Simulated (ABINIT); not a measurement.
# Electron bands of Cl₂

Cl₂, orthorhombic, space group Cmce (No. 64); a = 6.290 Å, b = 4.500 Å and c = 8.210 Å. These bands were computed with PBE in ABINIT (a plane-wave cutoff of 680 eV). Dots are the computed points. Zero is the top of the valence band.

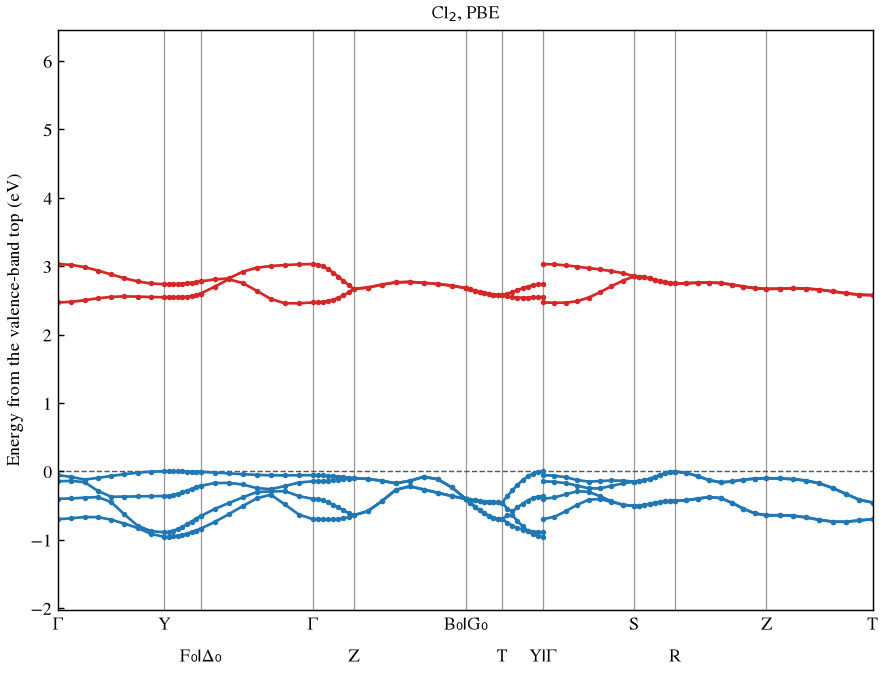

On the lines shown, the highest filled state is at Y, the lowest empty one between Γ and Δ₀ (about 25 % of the way from Γ). That makes an indirect gap of 2.46 eV. Vertical transitions start at 2.51 eV, between Γ and Δ₀ (about 12 % of the way from Γ). Another maximum, at R, lies only 5 meV lower. Another minimum, between Γ and S (about 12 % of the way from Γ), lies only 8 meV higher. The top valence bands (4 of them) reach down to −1.0 eV. Gaps from PBE tend to fall short of measured ones, often by a third or more.

Measured cost of this study's runs, whether or not they are used above (ABINIT, PBE, Cl, 4 atoms, cutoff 25 Ha), all on 8 MPI ranks of Arm Neoverse N1, shared host:

| run | k-mesh | wall time |
| --- | --- | --- |
| SCF | 6×6×4 | 28 s |
| bands | – | 32 s |

Each time is that of one step. Some steps read the files of earlier runs, which need not all be listed here.
